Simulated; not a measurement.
Consider Cr2Co.

The calculation's input:

```
crystal:
  lattice:
    - [0.0, 3.269088, 3.269088]
    - [3.269088, 0.0, 3.269088]
    - [3.269088, 3.269088, 0.0]
  atoms:
    - { symbol: Co, position: [0.0, 0.0, 0.0], spin: 2.0 }
    - { symbol: Co, position: [0.25, 0.25, 0.25], spin: 2.0 }
    - { symbol: Cr, position: [0.625, 0.625, 0.625], spin: 3.0 }
    - { symbol: Cr, position: [0.125, 0.625, 0.625], spin: 3.0 }
    - { symbol: Cr, position: [0.625, 0.125, 0.625], spin: 3.0 }
    - { symbol: Cr, position: [0.625, 0.625, 0.125], spin: 3.0 }
hamiltonian:
  xc: pbe
  pseudopotentials: { kind: paw }
magnetization:
  spin_polarized: true
kpoints:
  mp_grid: { grid: [7, 7, 7] }
scf:
  occupations: { method: fermi_dirac, width: 0.05 }
output:
  forces: true
  stress: true
  eigenvalues: true
  write_density: true
  write_potential: true
  elf: true
  volumetric_format: npy
```

Launched as:

```sh
dft run input.yaml --threads 2 --pin off --max-ram 5120MiB --backend cpu --events-out ev --progress --plain --runs-dir out
```

Below, planes, directions and counts refer to the cell of the magnetic structure (a = 6.54 Å, b = 6.54 Å, c = 6.54 Å, α = 90.00°, β = 90.00°, γ = 90.00°).

Space group Fd-3m; a structure from a database of computed crystals, not necessarily the ambient phase; the SCF solution may not be the lowest one; the program warned that another magnetic order may lie lower; spin-polarised.

Method: Kohn-Sham DFT of a periodic cell, PBE, built-in PAW.

Question: Predict the valence pseudo-density, electron localisation function and spin density between the atoms.

Answer: Cr–Cr (2.31 Å): ρ at the midpoint is about 0.5 e/Å³; the ELF is about 0.25 at the midpoint; no localised pair shows between them.
Cr–Co (2.71 Å): the density is about 0.27 e/Å³ at the midpoint; the ELF is about 0.35 at the midpoint.
Co–Co (2.83 Å): ρ is about 0.21 e/Å³ halfway; the ELF is about 0.25 at the midpoint: no shared electron pair shows on this line.
The spin density sits on Co: +0.8 μB (×4) and −0.8 μB (×4) in one cell of 24 atoms: antiferromagnetic in this solution, which needn't be the ground state, with every nearest magnetic neighbour opposed. The cell of the calculation (6 atoms) carries 0.0 μB of net spin moment.

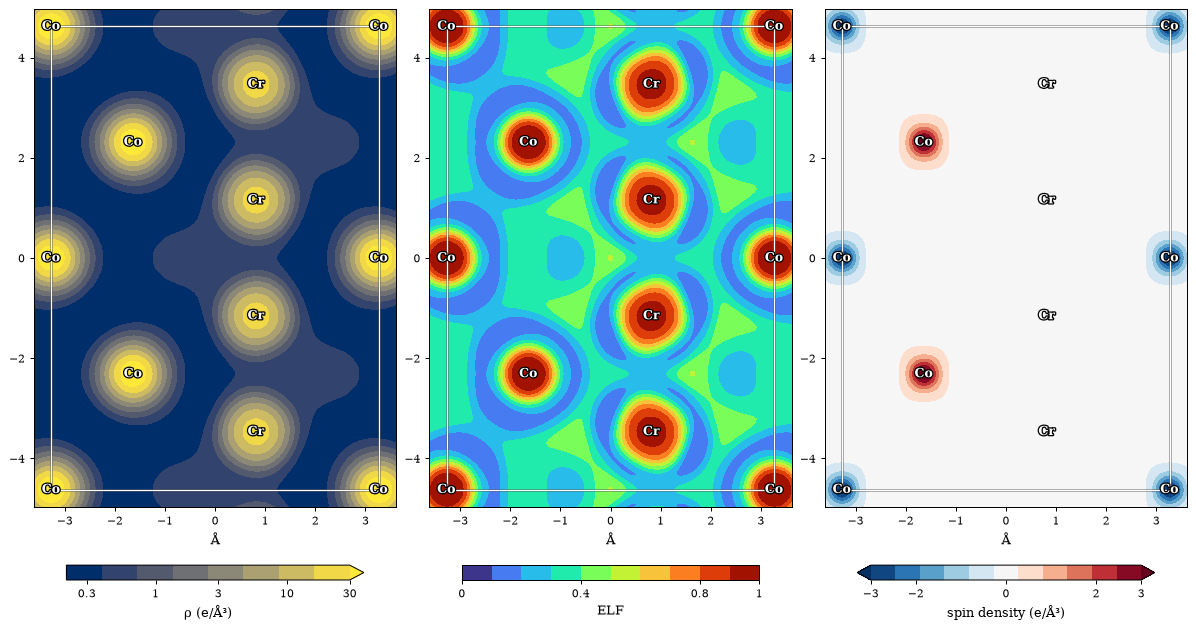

Computed valence pseudo-density, electron localisation function and spin density on the (101) plane of the cell of the magnetic structure, in this order. 

In a PAW calculation such maps are meaningful between the atoms, not at the nuclei.

Time and hardware: the PBE single point behind this (6 atoms in its input) took 40 s on 2 threads of Arm Neoverse V2, with a peak memory of 0.5 GiB. The host was shared with other jobs. The program was a development build.
